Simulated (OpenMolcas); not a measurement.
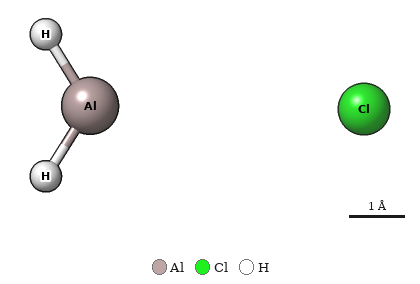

Figure 1. The structure (ball-and-stick view, seen on its broad side). Sticks mark near contacts. Bond lengths as drawn: Al–H 1.54 Å.

# Single-point calculation, with input and output: AlH2Cl (part 1 of 2)

The run: single-point calculation of AlH2Cl. Method and program: PBE/STO-3G, UKS (OpenMolcas 26.06).

A bond length was changed on purpose from its optimised value.

The input:
```
>>> EXPORT MOLCAS_PRINT=2
&GATEWAY
BasLib=$CurrDir
Coord
4
angstrom
Al      -2.026504       0.212877      -2.359347
Cl       1.246110      -0.130950       1.450370
H       -3.276284      -0.678953      -2.440047
H       -1.834034       1.215917      -3.508487
Basis=STO-3G
Group=NoSym
&SEWARD
GridInput
Grid=UltraFine
End of Grid
&SCF
UHF
KSDFT=PBE
Thresholds=1e-10 1e-07 1e-07 1e-05
Scramble=0.25
PrOrbitals=1 1
```

Machine: 1 thread of Arm Neoverse V1, 24 GiB of memory available, shared host.

Run as:
```bash
export MOLCAS_MEM=1860
pymolcas job.inp > job.log
```

What the program printed:
```
--- Start Module: gateway ---

                                              &GATEWAY

                       available to each process: 1.9 GB of memory, 1 thread

 Basis Set     1 Label: AL.STO-3G
 Basis set is read from library:.
 basistype.tbl is not found

 Basis Set     2 Label: CL.STO-3G
 Basis set is read from library:.
 basistype.tbl is not found

 Basis Set     3 Label: H.STO-3G
 Basis set is read from library:.
 basistype.tbl is not found

++    Symmetry information:
      ---------------------

                    Character Table for C1

                             E
                    a        1  x, y, xy, Rz, z, xz, Ry, yz, Rx, I
--

++    Basis set information:
      ----------------------

      Basis set label: AL.STO-3G.........

      Electronic valence basis set:
      ------------------
      Associated Effective Charge  13.000000 au
      Associated Actual Charge     13.000000 au
      Nuclear Model: Point charge

      Shell  nPrim  nBasis  Cartesian Spherical Contaminant
         s       9       3        X
         p       6       2        X

      Basis set label: CL.STO-3G.........

      Electronic valence basis set:
      ------------------
      Associated Effective Charge  17.000000 au
      Associated Actual Charge     17.000000 au
      Nuclear Model: Point charge

      Shell  nPrim  nBasis  Cartesian Spherical Contaminant
         s       9       3        X
         p       6       2        X

      Basis set label: H.STO-3G.........

      Electronic valence basis set:
      ------------------
      Associated Effective Charge   1.000000 au
      Associated Actual Charge      1.000000 au
      Nuclear Model: Point charge

      Shell  nPrim  nBasis  Cartesian Spherical Contaminant
         s       3       1        X
--

++    Molecular structure info:
      -------------------------

                    ************************************************
                    **** Cartesian Coordinates / bohr, angstrom ****
                    ************************************************

     Center  Label                x              y              z                     x              y              z
        1      AL1             -3.829538       0.402279      -4.458520             -2.026504       0.212877      -2.359347
        2      CL2              2.354807      -0.247460       2.740802              1.246110      -0.130950       1.450370
        3      H3              -6.191279      -1.283035      -4.611021             -3.276284      -0.678953      -2.440047
        4      H4              -3.465822       2.297750      -6.630080             -1.834034       1.215917      -3.508487

                    ***************************************
                    *    InterNuclear Distances / bohr    *
                    ***************************************

               1 AL1           2 CL2           3 H3            4 H4
    1 AL1      0.000000
    2 CL2      9.513070        0.000000
    3 H3       2.905403       11.320658        0.000000
    4 H4       2.905301       11.321273        4.932215        0.000000

                    *******************************************
                    *    InterNuclear Distances / angstrom    *
                    *******************************************

               1 AL1           2 CL2           3 H3            4 H4
    1 AL1      0.000000
    2 CL2      5.034100        0.000000
    3 H3       1.537473        5.990634        0.000000
    4 H4       1.537419        5.990960        2.610016        0.000000

                    **************************************
                    *    Valence Bond Angles / degree    *
                    **************************************
                          Atom centers                 Phi
                      3 H3       1 AL1      4 H4       116.17
--

            Nuclear Potential Energy             35.38622438 au

--- Stop Module: gateway /rc=_RC_ALL_IS_WELL_ ---

--- Start Module: seward ---

                                              &SEWARD

                       available to each process: 1.9 GB of memory, 1 thread

               SEWARD will generate:
                  Multipole Moment integrals up to order  2
                  Kinetic Energy integrals
                  Nuclear Attraction integrals (point charge)
                  One-Electron Hamiltonian integrals
                  Velocity integrals
                  Orbital angular momentum around ( -0.4802   0.0504  -0.5594 )
                  Velocity quadrupole around ( -0.4802   0.0504  -0.5594 )
                  Two-Electron Repulsion integrals

                   Integrals are discarded if absolute value <: 1.00E-14
                   Integral cutoff threshold is set to       <: 1.00E-16

            Nuclear Potential Energy             35.38622438 au

      Basis set specifications :
      Symmetry species         a
      Basis functions           20

--- Stop Module: seward /rc=_RC_ALL_IS_WELL_ ---

--- Start Module: scf ---

                                                &SCF

                       available to each process: 1.9 GB of memory, 1 thread

++    Input section:
      --------------

      Header of the integral files:

      Cartesian coordinates in angstrom:
      -----------------------------------------------------
      No.  Label        X            Y            Z
      -----------------------------------------------------
       1   AL1       -2.02650400   0.21287700  -2.35934700
       2   CL2        1.24611000  -0.13095000   1.45037000
       3   H3        -3.27628400  -0.67895300  -2.44004700
       4   H4        -1.83403400   1.21591700  -3.50848700
      -----------------------------------------------------
      Nuclear repulsion energy =   35.38622438
--

++    Orbital specifications:
      -----------------------

      Symmetry species               1
                                     a
      Frozen orbitals                0
      Occupied orbitals alpha       16
      Occupied orbitals beta        16
      Secondary orbitals alpha       4
      Secondary orbitals beta        4
      Deleted orbitals               0
      Total number of orbitals      20
      Number of basis functions     20
--

      Molecular charge                           0.000

      Numerical integration parameters
      --------------------------------
      Radial quadrature type:                         MHL
      Size of radial grid:                            99
      Lebedev angular grid:                           41
      Angular grid pruned with the crowding factor:  1.00E+10
                                 and fading factor:  1.00E+01
      Screening threshold for integral computation:   1.00E-11
      Radial quadrature accuracy:                     1.00E-25
      Maximum batch size:                             128
      AO values are stored on disk
      The same grid will be used for all iterations.

      DFT functional specifications
      -----------------------------
      Using Libxc version: 6.2.2
      Please cite the following reference:
      S. Lehtola, C. Steigemann, M. J.T. Oliveira, and M. A.L. Marques.,  SoftwareX 7, 1–5 (2018) doi:10.1016/j.softx.2017.11.002

      * Perdew, Burke & Ernzerhof
        - J. P. Perdew, K. Burke, and M. Ernzerhof.,  Phys. Rev. Lett. 77, 3865 (1996) doi:10.1103/PhysRevLett.77.3865
        - J. P. Perdew, K. Burke, and M. Ernzerhof.,  Phys. Rev. Lett. 78, 1396 (1997) doi:10.1103/PhysRevLett.78.1396
      * Perdew, Burke & Ernzerhof
        - J. P. Perdew, K. Burke, and M. Ernzerhof.,  Phys. Rev. Lett. 77, 3865 (1996) doi:10.1103/PhysRevLett.77.3865
        - J. P. Perdew, K. Burke, and M. Ernzerhof.,  Phys. Rev. Lett. 78, 1396 (1997) doi:10.1103/PhysRevLett.78.1396

++    Optimization specifications:
      ----------------------------

      SCF Algorithm: Conventional USCF
      D(i)-D(i-1) density differences are used
      Number of density matrices in core                 5
      Maximum number of NDDO SCF iterations            400
      Maximum number of HF SCF iterations              400
      Threshold for SCF energy change             1.00E-10
      Threshold for density matrix                1.00E-07
      Threshold for Fock matrix                   1.00E-07
      Threshold for linear dependence             1.00E-09
      Threshold at which DIIS is turned on        1.50E-01
      Maximum depth in the DIIS procedure                5
      Maximum depth in the BFGS Hessian update          30
      Threshold at which QNR/C2DIIS is turned on  7.50E-02
      Threshold for Norm(delta) (QNR/C2DIIS)      1.00E-05
      All orbitals punched on: UHFORB
--

      Input vectors read from INPORB
      Orbital file label: *Guess orbitals
      Start orbitals are scrambled in order to introduce symmetry breaking

++ Convergence information
                               UHF PBE        iterations: Energy and convergence statistics

Iter     Tot. PBE        One-elec.       Two-elec.     Energy      Max Dij or  Max Fij      DNorm      TNorm      AccCon     Time
         Energy          Energy          Energy        Change      Delta Norm                                                in Sec.
   1  -695.123246548 -1086.797945372   356.288474440   0.00E+00    5.56E-01*   1.48E-01*    8.86E+00   1.05E+02   None         0.
   2  -691.118942845 -1075.141013984   348.635846755   4.00E+00*   5.17E-01*   4.69E-01*    7.04E+00   1.04E+02   EDIIS        0.
   3  -690.928808826 -1075.930603568   349.615570358   1.90E-01*   3.47E-01*   3.31E-02*    5.86E+00   1.04E+02   EDIIS        0.
   4  -694.685295952 -1081.302870044   351.231349708  -3.76E+00*   2.82E-01*   1.55E-02*    4.31E+00   1.05E+02   EDIIS        0.
   5  -695.257776869 -1088.035580810   357.391579557  -5.72E-01*   2.55E-01*   5.41E-02*    1.78E+00   1.06E+02   EDIIS        0.
   6  -694.701788642 -1079.825879531   349.737866505   5.56E-01*   2.95E-01*   1.31E-02*    3.67E+00   1.04E+02   EDIIS        0.
   7  -695.326258012 -1086.366684447   355.654202051  -6.24E-01*   5.31E-02*   1.99E-02*    1.84E+00   1.05E+02   EDIIS        0.
   8  -694.639580303 -1080.617131453   350.591326766   6.87E-01*   6.47E-01*   6.72E-04*    4.27E+00   1.04E+02   EDIIS        0.
   9  -694.808788187 -1081.021280074   350.826267503  -1.69E-01*   3.78E-01*   2.04E-03*    3.34E+00   1.05E+02   EDIIS        0.
  10  -695.281541790 -1087.500393509   356.832627335  -4.73E-01*   4.87E-02*   8.19E-03*    1.35E+00   1.06E+02   EDIIS        0.
  11  -695.338972425 -1086.506971361   355.781774552  -5.74E-02*   1.22E+00*   2.36E-01*    9.60E-01   1.05E+02   c2DIIS       0.
  12  -695.193921832 -1082.918813352   352.338667137   1.45E-01*   7.57E-01*   9.71E-02*    5.81E+00   1.05E+02   c2DIIS       0.
  13  -694.872371970 -1081.151954463   350.893358109   3.22E-01*   7.63E-01*   7.56E-03*    3.60E+00   1.05E+02   c2DIIS       0.
  14  -694.820146741 -1080.850781478   350.644410352   5.22E-02*   7.45E-01*   6.28E-03*    3.13E+00   1.05E+02   c2DIIS       0.
  15  -694.782620899 -1080.693316153   350.524470869   3.75E-02*   7.83E-01*   4.37E-03*    3.27E+00   1.04E+02   c2DIIS       0.
  16  -694.799955662 -1080.737718255   350.551538209  -1.73E-02*   3.12E-01*   1.03E-01*    3.10E+00   1.04E+02   c2DIIS       0.
  17  -695.312218213 -1083.475417094   352.776974496  -5.12E-01*   7.23E-01*   1.40E-01*    1.40E+00   1.05E+02   c2DIIS       0.
  18  -695.284748513 -1086.984541656   356.313568759   2.75E-02*   8.37E-01*   8.15E-02*    2.42E+00   1.06E+02   c2DIIS       0.
  19  -695.256373420 -1087.068718430   356.426120626   2.84E-02*   1.24E+00*   9.74E-03*    3.55E+00   1.06E+02   c2DIIS       0.
  20  -695.260997133 -1087.334691846   356.687470328  -4.62E-03*   1.65E-01*   1.38E-02*    3.50E+00   1.06E+02   c2DIIS       0.
  21  -695.264547150 -1087.623877477   356.973105943  -3.55E-03*   1.89E-01*   1.01E-02*    5.28E-01   1.06E+02   c2DIIS       0.
  22  -695.277287338 -1087.604347201   356.940835479  -1.27E-02*   8.37E-01*   4.94E-02*    5.12E-01   1.06E+02   c2DIIS       0.
  23  -695.365867594 -1086.124448260   355.372356281  -8.86E-02*   8.81E-01*   1.16E-01*    2.29E+00   1.05E+02   c2DIIS       0.
  24  -695.152618539 -1082.876234469   352.337391545   2.13E-01*   7.77E-01*   8.75E-02*    3.26E+00   1.05E+02   c2DIIS       0.
  25  -694.823818682 -1081.190673656   350.980630590   3.29E-01*   6.94E-01*   7.26E-02*    3.53E+00   1.05E+02   c2DIIS       0.
  26  -694.688140675 -1080.722052591   350.647687532   1.36E-01*   5.98E-01*   4.90E-02*    4.06E+00   1.04E+02   c2DIIS       0.
  27  -694.578589299 -1080.428951799   350.464138116   1.10E-01*   7.99E-01*   1.04E-02*    4.49E+00   1.04E+02   c2DIIS       0.
  28  -694.493326537 -1080.046994170   350.167443249   8.53E-02*   6.32E-01*   2.81E-01*    4.31E+00   1.04E+02   c2DIIS       0.
  29  -694.911445267 -1080.998310371   350.700640720  -4.18E-01*   8.51E-01*   4.52E-01*    2.05E+00   1.05E+02   c2DIIS       0.
  30  -695.338530468 -1085.267094123   354.542339271  -4.27E-01*   4.31E-01*   1.36E-01*    4.96E+00   1.05E+02   c2DIIS       0.
  31  -695.255385478 -1087.059630680   356.418020818   8.31E-02*   3.79E-01*   2.24E-03*    2.85E+00   1.06E+02   c2DIIS       0.
  32  -695.256554947 -1087.118308234   356.475528903  -1.17E-03*   3.65E-01*   1.96E-02*    2.58E+00   1.06E+02   c2DIIS       0.
  33  -695.263447314 -1087.558816976   356.909145277  -6.89E-03*   4.16E-02*   8.02E-03*    1.11E+00   1.06E+02   c2DIIS       0.
  34  -695.268692805 -1087.679434551   357.024517361  -5.25E-03*   1.98E-01*   2.82E-02*    1.94E-01   1.06E+02   QNRc2DIIS    0.
  35  -695.277066992 -1087.832422203   357.169130827  -8.37E-03*   2.78E-01*   4.56E-02*    3.26E-01   1.06E+02   QNRc2DIIS    0.
  36  -695.298211528 -1087.329559504   356.645123592  -2.11E-02*   1.04E+00*   6.72E-02*    4.93E-01   1.06E+02   QNRc2DIIS    0.
  37  -695.156996452 -1084.330581365   353.787360529   1.41E-01*   1.10E+00*   1.69E-01*    1.55E+00   1.05E+02   QNRc2DIIS    0.
  38  -695.286399713 -1087.244320998   356.571696901  -1.29E-01*   3.00E-01*   6.04E-02*    1.61E+00   1.06E+02   QNRc2DIIS    0.
  39  -695.275466751 -1087.345954878   356.684263743   1.09E-02*   5.95E-01*   4.83E-02*    6.37E-01   1.06E+02   QNRc2DIIS    0.
  40  -695.267335681 -1087.691043623   357.037483558   8.13E-03*   2.54E-01*   2.18E-02*    1.06E+00   1.06E+02   QNRc2DIIS    0.
  41  -695.264941935 -1087.798758402   357.147592083   2.39E-03*   4.91E-02*   5.44E-03*    5.34E-01   1.06E+02   QNRc2DIIS    0.
  42  -695.264818699 -1087.796113210   357.145070127   1.23E-04*   5.68E-03*   1.06E-03*    1.03E-01   1.06E+02   QNRc2DIIS    0.
  43  -695.264818965 -1087.790537467   357.139494119  -2.66E-07*   4.23E-03*   1.31E-03*    1.03E-02   1.06E+02   QNRc2DIIS    0.
  44  -695.264821965 -1087.794441921   357.143395572  -3.00E-06*   1.49E-02*   1.19E-03*    9.87E-03   1.06E+02   QNRc2DIIS    0.
  45  -695.264848941 -1087.786829878   357.135756553  -2.70E-05*   3.80E-02*   1.99E-03*    2.81E-02   1.06E+02   QNRc2DIIS    0.
  46  -695.264828570 -1087.815959633   357.164906679   2.04E-05*   1.65E-02*   2.19E-03*    7.25E-02   1.06E+02   QNRc2DIIS    0.
  47  -695.264843787 -1087.792398296   357.141330125  -1.52E-05*   1.10E-01*   7.01E-04*    3.19E-02   1.06E+02   QNRc2DIIS    0.
  48  -695.264851916 -1087.719151616   357.068075315  -8.13E-06*   6.56E-02*   1.64E-03*    2.64E-01   1.06E+02   QNRc2DIIS    0.
  49  -695.264862104 -1087.784363215   357.133276727  -1.02E-05*   7.29E-02*   2.27E-03*    1.52E-01   1.06E+02   QNRc2DIIS    0.
  50  -695.264836768 -1087.786623149   357.135561997   2.53E-05*   5.53E-02*   7.60E-04*    1.77E-01   1.06E+02   QNRc2DIIS    0.
  51  -695.264886994 -1087.750049475   357.098938097  -5.02E-05*   2.90E-02*   1.44E-03*    1.33E-01   1.06E+02   QNRc2DIIS    0.
  52  -695.264877994 -1087.746088572   357.094986194   9.00E-06*   7.57E-03*   8.50E-04*    7.20E-02   1.06E+02   QNRc2DIIS    0.
  53  -695.264875223 -1087.749868670   357.098769063   2.77E-06*   3.38E-02*   5.88E-04*    1.67E-02   1.06E+02   QNRc2DIIS    0.
  54  -695.264875490 -1087.733729682   357.082629807  -2.68E-07*   3.64E-02*   4.01E-04*    8.29E-02   1.06E+02   QNRc2DIIS    0.
  55  -695.264876693 -1087.763506742   357.112405665  -1.20E-06*   2.35E-02*   7.60E-04*    8.55E-02   1.06E+02   QNRc2DIIS    0.
  56  -695.264877110 -1087.744149268   357.093047773  -4.18E-07*   8.70E-03*   1.79E-04*    5.41E-02   1.06E+02   QNRc2DIIS    0.
  57  -695.264877015 -1087.751905515   357.100804116   9.51E-08*   2.14E-03*   2.23E-04*    1.97E-02   1.06E+02   QNRc2DIIS    0.
  58  -695.264876900 -1087.751645769   357.100544485   1.15E-07*   1.29E-02*   1.69E-04*    5.08E-03   1.06E+02   QNRc2DIIS    0.
  59  -695.264877130 -1087.747448949   357.096347435  -2.30E-07*   3.79E-02*   7.20E-05*    3.11E-02   1.06E+02   QNRc2DIIS    0.
  60  -695.264876147 -1087.731905596   357.080805065   9.83E-07*   2.93E-03*   5.52E-04*    9.15E-02   1.06E+02   QNRc2DIIS    0.
  61  -695.264876055 -1087.730852164   357.079751725   9.18E-08*   3.67E-02*   6.09E-04*    6.93E-03   1.06E+02   QNRc2DIIS    0.
  62  -695.264877064 -1087.743922268   357.092820820  -1.01E-06*   5.91E-03*   1.59E-04*    8.88E-02   1.06E+02   QNRc2DIIS    0.
  63  -695.264877044 -1087.747771339   357.096669911   1.91E-08*   2.23E-03*   2.52E-05*    1.41E-02   1.06E+02   QNRc2DIIS    0.
  64  -695.264877082 -1087.749070184   357.097968718  -3.76E-08*   1.18E-02*   1.28E-04*    4.86E-03   1.06E+02   QNRc2DIIS    0.
  65  -695.264877250 -1087.745766855   357.094665221  -1.67E-07*   5.13E-03*   1.26E-04*    2.83E-02   1.06E+02   QNRc2DIIS    0.
  66  -695.264877099 -1087.747468754   357.096367271   1.51E-07*   5.28E-03*   5.50E-05*    1.23E-02   1.06E+02   QNRc2DIIS    0.
  67  -695.264877112 -1087.746655819   357.095554323  -1.30E-08*   5.65E-03*   6.01E-05*    1.25E-02   1.06E+02   QNRc2DIIS    0.
  68  -695.264877110 -1087.747166941   357.096065446   1.51E-09*   2.28E-03*   2.71E-05*    1.38E-02   1.06E+02   QNRc2DIIS    0.
  69  -695.264877118 -1087.747009736   357.095908234  -7.11E-09*   5.76E-04*   5.82E-05*    5.58E-03   1.06E+02   QNRc2DIIS    0.
  70  -695.264877098 -1087.747360112   357.096258630   1.92E-08*   9.25E-04*   2.47E-05*    1.18E-03   1.06E+02   QNRc2DIIS    0.
  71  -695.264877101 -1087.747206431   357.096104945  -3.12E-09*   8.03E-04*   6.00E-06*    2.24E-03   1.06E+02   QNRc2DIIS    0.
  72  -695.264877104 -1087.747186557   357.096085069  -2.25E-09*   4.33E-04*   2.23E-05*    1.96E-03   1.06E+02   QNRc2DIIS    0.
  73  -695.264877102 -1087.747126561   357.096025075   1.99E-09*   7.31E-04*   2.19E-05*    1.02E-03   1.06E+02   QNRc2DIIS    0.
  74  -695.264877102 -1087.747227277   357.096125791  -2.47E-10*   3.43E-04*   9.08E-06*    1.74E-03   1.06E+02   QNRc2DIIS    0.
```

Cost: the OpenMolcas run behind this (4 atoms in its input) took 47 s on one thread of Arm Neoverse V1. The machine was shared with other jobs, which can slow a run.
